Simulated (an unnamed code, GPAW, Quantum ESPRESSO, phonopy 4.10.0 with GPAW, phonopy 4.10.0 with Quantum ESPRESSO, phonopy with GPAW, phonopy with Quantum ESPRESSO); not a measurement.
# WC (Fm-3m): bases and programs for finite displacements

Wanted: supercells of WC (Fm-3m) of one size, with several sources of forces.

Program: Quantum ESPRESSO 7.5. Level of theory: DFT LDA, plane waves, GBRV ultrasoft pseudopotentials (first level). Results are calculated unless marked as measured.

## Step 1: The starting structure

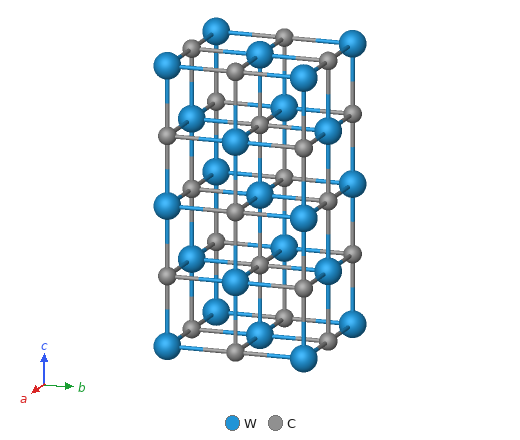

The cell as given, slightly off an axis (tungsten blue, carbon grey). 1×1×2 cells are drawn. This picture shows the conventional cell, with its axes. Some periodic images of atoms are drawn too.

Coordinates:

```cif
data_structure
_symmetry_space_group_name_H-M 'Fm-3m'
_symmetry_Int_Tables_number 225
_cell_length_a 4.3854
_cell_length_b 4.3854
_cell_length_c 4.3854
_cell_angle_alpha 90.000
_cell_angle_beta 90.000
_cell_angle_gamma 90.000
_cell_volume 84.34
loop_
_atom_site_label
_atom_site_type_symbol
_atom_site_symmetry_multiplicity
_atom_site_Wyckoff_symbol
_atom_site_fract_x
_atom_site_fract_y
_atom_site_fract_z
_atom_site_occupancy
W1 W 4 a 0.00000 0.00000 0.00000 1
C1 C 4 b 0.00000 0.50000 0.00000 1
```

## Step 2: A first look

A cheap run with smearing and empty bands tells whether the crystal has a gap, which sets the smearing width and the k meshes later on.

This step: DFT LDA, scalar-relativistic, plane waves, PAW; PAW set soft_1 (unnamed code).

Contents of input.yaml:

```yaml
crystal:
  lattice:
    - [-2.192684, 0.0, 2.192684]
    - [0.0, 2.192684, 2.192684]
    - [-2.192684, 2.192684, 0.0]
  atoms:
    - { symbol: W, position: [0.0, 0.0, 0.0] }
    - { symbol: C, position: [0.5, 0.5, 0.5] }
kpoints:
  mp_grid: { grid: [8, 8, 8] }
hamiltonian:
  xc: lda
  pseudopotentials: { kind: paw, paw: { folder: soft_1 }, xc_functional: pbe }
scf:
  occupations: { method: gaussian, width: 0.1 }
output:
  forces: true
  stress: true
  eigenvalues: true
```

The run is started by

```bash
dft run input.yaml --threads 4 --pin off --max-ram 17408MiB --backend cpu --events-out ev --progress --plain --runs-dir out
```

Numbers of over 12 decimals in the logs are rounded to 6 here.

Output:

```text
Engine: dft, aarch64-unknown-linux-gnu
Pseudopotentials: kind: paw
Pseudopotential: W, paw, valence charge 14, recommended cutoff 420 eV (normal), soft_1/W.paw
Pseudopotential: C, paw, valence charge 4, recommended cutoff 420 eV (normal), soft_1/C.paw
Functional definition: SPW92
  exchange = slater_x
  correlation = pw_c
Crystal: 2 atoms, lattice volume = 21.084 Å³
Basis set: ecut = 420 eV, 411 PW (Γ)
Bands: 13, of which v1, the nominal top of the filled ones, is band 9 counted from 1 (8 counted from 0)
Symmetry: 48 space group operations
Space group: Fm-3m (ITA 225), of the structure as read, at distance tolerance 2.8e-5 Å
k-points: 29 of 512
Non-local potential: W, projectors of the file, l = 0: 3, l = 1: 2, l = 2: 2, l = 3: 1
Non-local potential: C, projectors of the file, l = 0: 2, l = 1: 2, l = 2: 1
PAW form: soft (Blöchl's): semilocal exchange-correlation on the pseudo side does not see the compensation charge
[...]
E_core_change = 0.346082  (= ΣΔE_core)
  E_smearing   = -0.008616  (= −TS)
  E_closure    = 0.000000  (closes the sum)
  Σ components = -10373.218303   (vs F -10373.218303, Δ=0.00e0)
--- Forces (eV/Å), atoms counted from 1 ---
  atom   1  W      0.00000000     0.00000000    -0.00000000
  atom   2  C     -0.00000000    -0.00000000    -0.00000000
  max |Σ_I F_I| component: 2.24e-30 eV/Å
--- Stress (GPa, compression-positive) ---
      -15.558635       0.000000       0.000000
        0.000000     -15.558635      -0.000000
       -0.000000       0.000000     -15.558635
  P = ⅓ Tr σ = -15.5586 GPa (-155.586 kbar)
--- Band table (eV; the first three rows and the last of 29) ---
  k-point 0: bands = [... 5 lower, 18.5227, 18.5227, 18.5227, 20.2558, 20.2558, 20.2558, 20.3039, 20.3039, ... 4 higher]
  k-point 1: bands = [... 5 lower, 17.2548, 17.7400, 17.7400, 19.2123, 19.2123, 20.7226, 22.9733, 22.9733, ... 4 higher]
  k-point 2: bands = [... 5 lower, 15.1330, 16.1099, 16.1099, 20.2096, 20.2096, 21.3434, 25.9331, 25.9331, ... 4 higher]
  k-point 28: bands = [... 5 lower, 14.9953, 15.2782, 15.2782, 21.7663, 21.7663, 23.5340, 24.7097, 26.2159, ... 4 higher]
[key lines of the parts left out:]
SCF converged after 6 iterations
Free energy (F): -10373.218303 eV
Fermi energy:    21.401808 eV
```

It took 0.99 s on 4 threads of Arm Neoverse V1, shared host; peak memory 0.26 GiB.

Numbers from this step:

```
pressure          : -15.56 GPa
volume per atom   : 10.54 Å³
gap on the k-mesh : 0 eV
```

No gap opens on this mesh, so smearing is kept; the start stands at -16 GPa.

## Step 3: Relaxing the cell, Quantum ESPRESSO LDA

A level has its own equilibrium cell, which is sought here; levels that aren't relaxed below take the first one's cell. Plane waves with GBRV ultrasoft potentials: the basis doesn't move with the atoms and converges with the cutoff.

This step: DFT LDA, plane waves, GBRV ultrasoft pseudopotentials (Quantum ESPRESSO 7.5).

Contents of relax.py:

```python
import os
import numpy as np
from ase.io import read, write
from ase.calculators.espresso import Espresso, EspressoProfile
from ase.constraints import FixSymmetry
from ase.optimize import BFGS
from ase.filters import FrechetCellFilter

def calculator(label):
    return Espresso(profile=EspressoProfile(command='mpirun -n 4 pw.x -nk 4', pseudo_dir=os.path.abspath('pseudo')), directory=label,
                    pseudopotentials={'W': 'W.upf', 'C': 'C.upf'}, kpts=(16, 16, 16),
                    input_data=dict(ecutwfc=61.0, ecutrho=366.0, occupations='smearing', smearing='fd', degauss=0.00735, conv_thr=1e-10,
                                    mixing_beta=0.7, electron_maxstep=200, tprnfor=True, tstress=True))

atoms = read('POSCAR')
atoms.set_constraint(FixSymmetry(atoms, symprec=1e-3))
atoms.calc = calculator('relax')
opt = BFGS(FrechetCellFilter(atoms), trajectory='relax.traj')
if not opt.run(fmax=0.002, steps=80):
    raise RuntimeError('relaxation not converged')
print('cell', atoms.cell.cellpar().round(4), 'volume per atom', round(atoms.get_volume() / len(atoms), 4))
```

Contents of POSCAR:

```
W  C 
 1.0000000000000000
    -2.1926839999999999    0.0000000000000000    2.1926839999999999
     0.0000000000000000    2.1926839999999999    2.1926839999999999
    -2.1926839999999999    2.1926839999999999    0.0000000000000000
 W   C  
   1   1
Direct
 -0.0000000000000000  0.0000000000000000 -0.0000000000000000
  0.5000000000000000  0.5000000000000000  0.5000000000000000
```

The run is started by

```bash
python relax.py
```

Output:

```text
[clock times left out]
Step          Energy          fmax
BFGS:    0    -2322.923596        0.978997
BFGS:    1    -2322.953895        0.478261
BFGS:    2    -2322.962772        0.023746
BFGS:    3    -2322.962803        0.000530
cell [ 3.0598  3.0598  3.0598 60.     60.     60.    ] volume per atom 10.1281
```

Relaxation path:

| step | energy less that of the first step (eV) | volume (Å³) |
| --- | --- | --- |
| 1 | 0.0000 | 21.08 |
| 2 | -0.0303 | 20.65 |
| 3 | -0.0392 | 20.24 |
| 4 | -0.0392 | 20.26 |

| conventional cell, symmetrised | before | after | change |
| --- | --- | --- | --- |
| a (Å) | 4.385 | 4.327 | -1.3 % |
| b (Å) | 4.385 | 4.327 | -1.3 % |
| c (Å) | 4.385 | 4.327 | -1.3 % |
| volume (Å³/atom) | 10.54 | 10.13 | -3.9 % |

Final coordinates:

```cif
data_structure
_symmetry_space_group_name_H-M 'P 1'
_symmetry_Int_Tables_number 1
_cell_length_a 3.0598
_cell_length_b 3.0598
_cell_length_c 3.0598
_cell_angle_alpha 60.000
_cell_angle_beta 60.000
_cell_angle_gamma 60.000
_cell_volume 20.26
loop_
_atom_site_label
_atom_site_type_symbol
_atom_site_fract_x
_atom_site_fract_y
_atom_site_fract_z
_atom_site_occupancy
W1 W 0.00000 0.00000 0.00000 1
C2 C 0.50000 0.50000 0.50000 1
```

Numbers from this step:

- volume per atom: 10.13 Å³

The cutoff is raised for this step, since the stress converges more slowly than the forces and a low one would shrink the cell.

## Step 4: Displaced cells, Quantum ESPRESSO LDA (own cell)

Moving one atom of a 2×2×2 supercell by 0.02 Å and reading all forces gives a row of force constants; symmetry keeps the number of cells small.

Contents of forces.py:

```python
import os
import numpy as np
from ase.io import read, write
from ase.calculators.espresso import Espresso, EspressoProfile
from glob import glob

def calculator(label):
    return Espresso(profile=EspressoProfile(command='mpirun -n 4 pw.x -nk 4', pseudo_dir=os.path.abspath('pseudo')), directory=label,
                    pseudopotentials={'W': 'W.upf', 'C': 'C.upf'}, kpts=(7, 7, 7),
                    input_data=dict(ecutwfc=45.0, ecutrho=270.0, occupations='smearing', smearing='fd', degauss=0.00735, conv_thr=1e-10,
                                    mixing_beta=0.7, electron_maxstep=200, tprnfor=True, tstress=False))

forces = []
for name in sorted(glob('POSCAR-*')):
    atoms = read(name, format='vasp')
    atoms.calc = calculator(name.replace('POSCAR', 'disp'))
    forces.append(atoms.get_forces())
    print(name, 'energy', round(atoms.get_potential_energy(), 6), 'eV  largest force', round(float(abs(forces[-1]).max()), 5), 'eV/A', flush=True)
np.save('forces.npy', np.array(forces))
```

Contents of POSCAR:

```
W  C 
 1.0000000000000000
    -2.1635934999999997    0.0000000000000000    2.1635935000000006
     0.0000000000000000    2.1635935000000002    2.1635935000000002
    -2.1635934999999997    2.1635935000000011    0.0000000000000000
 W   C  
   1   1
Direct
  0.0000000000000000  0.0000000000000000 -0.0000000000000000
  0.5000000000000000  0.4999999999999999  0.5000000000000001
```

Contents of displace.py:

```python
import phonopy
from phonopy.interface.calculator import read_crystal_structure, write_supercells_with_displacements

cell, info = read_crystal_structure('POSCAR', interface_mode='vasp')
ph = phonopy.Phonopy(cell, supercell_matrix=[2, 2, 2], primitive_matrix='P')
ph.generate_displacements(distance=0.02)
write_supercells_with_displacements('vasp', ph.supercell, ph.supercells_with_displacements)
ph.save('phonopy_disp.yaml')
print(len(ph.supercells_with_displacements), 'displaced supercells of', len(ph.supercell), 'atoms')
```

The run is started by

```bash
python displace.py
python forces.py
```

Output:

```text
POSCAR-001 energy -18583.466533 eV  largest force 0.08715 eV/A
POSCAR-002 energy -18583.464659 eV  largest force 0.2168 eV/A
```

The largest force components lie between 0.087 and 0.22 eV/Å. The forces are taken at 45 Ry, well under the cutoff of the relaxation, so they carry a larger basis error.

## Step 5: Force constants by phonopy, Quantum ESPRESSO LDA (own cell)

Forces over shifts give the constants, symmetry fills in the rest, and the drift of the forces is removed so that the acoustic modes vanish at Γ. Only wavevectors that fit the supercell are exact.

Contents of phonons.py:

```python
import numpy as np
import phonopy

ph = phonopy.load('phonopy_disp.yaml', produce_fc=False, is_nac=False)
f = np.load('forces.npy')
ph.forces = f - f.mean(axis=1, keepdims=True)
ph.produce_force_constants()
ph.symmetrize_force_constants()
ph.run_mesh([2, 2, 2], is_gamma_center=True)
for q, w, x in zip(ph.mesh.qpoints, ph.mesh.weights, ph.mesh.frequencies):
    print('q', np.round(q, 4), 'weight', w, 'THz', np.round(x, 3))
ph.run_mesh([15, 15, 15], is_gamma_center=True)
ph.run_thermal_properties(temperatures=[100, 300], cutoff_frequency=0.05)
for t, F, S, C in zip(*ph.thermal_properties.thermal_properties):
    print(f'T {t:.0f} K  F {F:.3f} kJ/mol  S {S:.3f} J/K/mol  Cv {C:.3f} J/K/mol')
```

The run is started by

```bash
python phonons.py
```

Output:

```text
q [0. 0. 0.] weight 1 THz [-0.    -0.     0.    12.967 12.967 12.967]
q [-0.5  0.   0. ] weight 4 THz [ 1.417  1.417  4.154 18.972 18.972 21.191]
q [-0.5 -0.5  0. ] weight 3 THz [-4.554  0.804  0.804 16.544 16.611 16.611]
T 100 K  F 10.499 kJ/mol  S 21.116 J/K/mol  Cv 16.495 J/K/mol
T 300 K  F 3.641 kJ/mol  S 45.768 J/K/mol  Cv 30.834 J/K/mol
```

Worked out from the results:

| Quantity | Value |
| --- | --- |
| share of modes beyond 3i cm⁻¹ on the dense interpolated mesh | 0.1444 |
| lowest frequency on the path | -151.9 cm⁻¹ |
| highest optical zone-centre mode (no LO-TO term) | 432.6 cm⁻¹ |
| lowest optical zone-centre mode | 432.6 cm⁻¹ |
| lowest mode on the q mesh (acoustic ones at the zone centre apart) | -151.9 cm⁻¹ |

No LO-TO term; unit eigenvectors of the mass-weighted matrix. Modes at Γ, with each element's share of the kinetic energy:

| mode | frequency (cm⁻¹) | symmetry | W % | C % |
| --- | --- | --- | --- | --- |
| 1 | 0.0 | T1u | 94 | 6 |
| 2 | 0.0 | T1u | 94 | 6 |
| 3 | 0.0 | T1u | 94 | 6 |
| 4 | 432.6 | T1u | 6 | 94 |
| 5 | 432.6 | T1u | 6 | 94 |
| 6 | 432.6 | T1u | 6 | 94 |

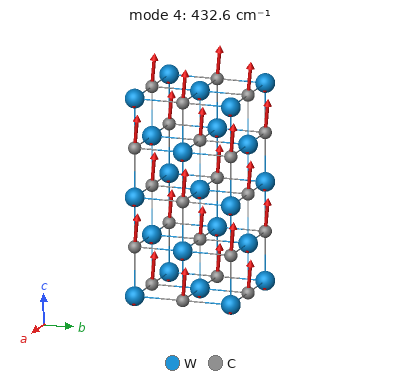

Displacement patterns of mode 4 at Γ; arrows are exaggerated. 1×1×2 conventional cells are drawn. Some periodic images of atoms are drawn too.

Frequencies (cm⁻¹) at each irreducible wavevector; negative means imaginary. Frequencies by wavevector:

| q (fractions) | star | mode 1 | mode 2 | mode 3 | mode 4 | mode 5 | mode 6 |
| --- | --- | --- | --- | --- | --- | --- | --- |
| 0 0 0 | 1 | 0 | 0 | 0 | 432.6 | 432.6 | 432.6 |
| -0.5 0 0 | 4 | 47.26 | 47.26 | 138.6 | 632.9 | 632.9 | 706.8 |
| -0.5 -0.5 0 | 3 | -151.9 | 26.8 | 26.8 | 551.8 | 554.1 | 554.1 |

Phonopy, no LO-TO term. The phonon branches at the labelled points (cm⁻¹):

| point | branch 1 | branch 2 | branch 3 | branch 4 | branch 5 | branch 6 |
| --- | --- | --- | --- | --- | --- | --- |
| Γ | 0 | 0 | 0 | 432 | 432 | 432 |
| X | -152 | 27 | 27 | 552 | 554 | 554 |
| U | -118 | 46 | 91 | 581 | 597 | 608 |
| jump to K | -118 | 46 | 91 | 581 | 597 | 608 |
| Γ | 0 | 0 | 0 | 432 | 432 | 432 |
| L | 47 | 47 | 139 | 633 | 633 | 707 |
| W | -94 | -94 | 118 | 592 | 600 | 600 |
| X | -152 | 27 | 27 | 552 | 554 | 554 |

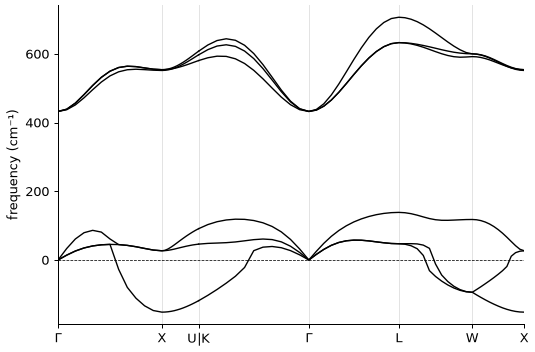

Phonon branches along the path.

The phonon density of states has structure finer than the step of the table below, so its rows give means over 100 cm⁻¹, whole bins alone (the curve runs from -160 to 737 cm⁻¹). Peaks (cm⁻¹: height): C 590.0: 0.0364; W -58.9: 0.0088, 48.3: 0.0389, 116.0: 0.0256.

Phonopy on the run's constants, 21x21x21 mesh, Gaussian sigma 6.4 cm-1. Table of phonon density of states by wavenumber; means over each step; values in 1/cm⁻¹/cell:

| wavenumber (cm⁻¹) | C | W |
| --- | --- | --- |
| -100 | 2.0e-4 | 0.00548 |
| 0 | 2.3e-4 | 0.0109 |
| 100 | 1.4e-4 | 0.0130 |
| 200 | 0 | 3.6e-6 |
| 300 | 0 | 0 |
| 400 | 1.0e-4 | 5.0e-6 |
| 500 | 0.00320 | 7.4e-5 |
| 600 | 0.0240 | 4.8e-4 |

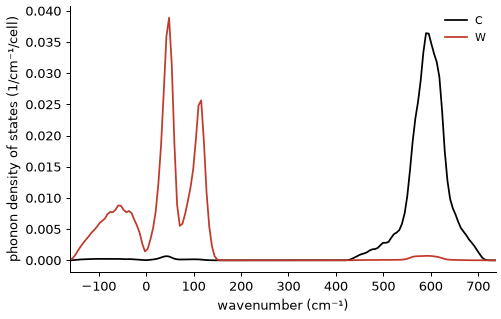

Phonon density of states against wavenumber.

The thermal lines of the log leave the imaginary modes out and are not taken as results.

The lowest mode on the 2×2×2 mesh, acoustic ones at Γ apart, is imaginary, 152i cm⁻¹.

## Step 6: Displaced cells, GPAW LDA szp(dzp)

Atomic orbitals (szp(dzp)) on a grid make a smaller and less complete basis than plane waves.

This step: DFT LDA, scalar-relativistic, numerical atomic orbitals (szp(dzp)), GPAW PAW setups (GPAW 26.7.0).

Contents of forces.py:

```python
import os
import numpy as np
from ase.io import read, write
from gpaw import GPAW, FermiDirac
from glob import glob
from ase.parallel import parprint, world

def calculator(label):
    return GPAW(mode='lcao', basis='szp(dzp)', h=0.14, xc='LDA', kpts={'size': (7, 7, 7), 'gamma': True},
                occupations=FermiDirac(0.1), convergence={'density': 1e-7}, maxiter=200, txt=label + '.txt')

forces = []
for name in sorted(glob('POSCAR-*')):
    atoms = read(name, format='vasp')
    atoms.calc = calculator(name.replace('POSCAR', 'disp'))
    forces.append(atoms.get_forces())
    parprint(name, 'energy', round(atoms.get_potential_energy(), 6), 'eV  largest force', round(float(abs(forces[-1]).max()), 5), 'eV/A', flush=True)
if world.rank == 0:
    np.save('forces.npy', np.array(forces))
```

POSCAR is that of step 4.

displace.py is that of step 4.

The run is started by

```bash
python displace.py
mpirun -n 4 gpaw python forces.py
```

Output:

```text
POSCAR-001 energy -173.955664 eV  largest force 0.08787 eV/A
POSCAR-002 energy -173.954921 eV  largest force 0.22667 eV/A
```

Numbers from this step:

```yaml
net_force_left_over_by_displaced_cell: 0.0014, 0.01085 eV/Å
```

The largest force components lie between 0.088 and 0.23 eV/Å.

## Step 7: From forces to phonons, GPAW LDA szp(dzp)

phonons.py is that of step 5.

The run is started by

```bash
python phonons.py
```

Output:

```text
q [0. 0. 0.] weight 1 THz [-0.    -0.     0.    12.597 12.597 12.597]
q [-0.5  0.   0. ] weight 4 THz [ 0.843  0.843  4.594 19.349 19.349 21.936]
q [-0.5 -0.5  0. ] weight 3 THz [-4.578  0.987  0.987 16.653 16.99  16.99 ]
T 100 K  F 10.639 kJ/mol  S 21.399 J/K/mol  Cv 15.894 J/K/mol
T 300 K  F 3.813 kJ/mol  S 45.256 J/K/mol  Cv 30.052 J/K/mol
```

Worked out from the results:

* share of modes beyond 3i cm⁻¹ on the dense interpolated mesh: 0.1539
* lowest frequency on the path: -152.7 cm⁻¹
* highest optical zone-centre mode (no LO-TO term): 420.2 cm⁻¹
* lowest optical zone-centre mode: 420.2 cm⁻¹
* lowest mode on the q mesh (acoustic ones at the zone centre apart): -152.7 cm⁻¹

No LO-TO term; unit eigenvectors of the mass-weighted matrix. The modes at Γ (shares of kinetic energy by element, %):

| mode | frequency (cm⁻¹) | symmetry | W % | C % |
| --- | --- | --- | --- | --- |
| 1 | 0.0 | T1u | 94 | 6 |
| 2 | 0.0 | T1u | 94 | 6 |
| 3 | 0.0 | T1u | 94 | 6 |
| 4 | 420.2 | T1u | 6 | 94 |
| 5 | 420.2 | T1u | 6 | 94 |
| 6 | 420.2 | T1u | 6 | 94 |

Frequencies (cm⁻¹) at each irreducible wavevector; negative means imaginary. Frequencies by wavevector:

| q (fractions) | star | mode 1 | mode 2 | mode 3 | mode 4 | mode 5 | mode 6 |
| --- | --- | --- | --- | --- | --- | --- | --- |
| 0 0 0 | 1 | 0 | 0 | 0 | 420.2 | 420.2 | 420.2 |
| -0.5 0 0 | 4 | 28.13 | 28.13 | 153.2 | 645.4 | 645.4 | 731.7 |
| -0.5 -0.5 0 | 3 | -152.7 | 32.92 | 32.92 | 555.5 | 566.7 | 566.7 |

(Part 1 of 2 ends here.)

[Host names and launcher messages were left out of these logs when they were recorded.]

[Logs are printed without paths, hosts, clocks, repeated set-up lines and the standing remarks that a program may print on its own settings, such as how far it seeks lower states.]

[Hosts, paths, dates, database ids (printed as entryN), source tags and the programs' standing remarks are cut or masked in the printed files.]
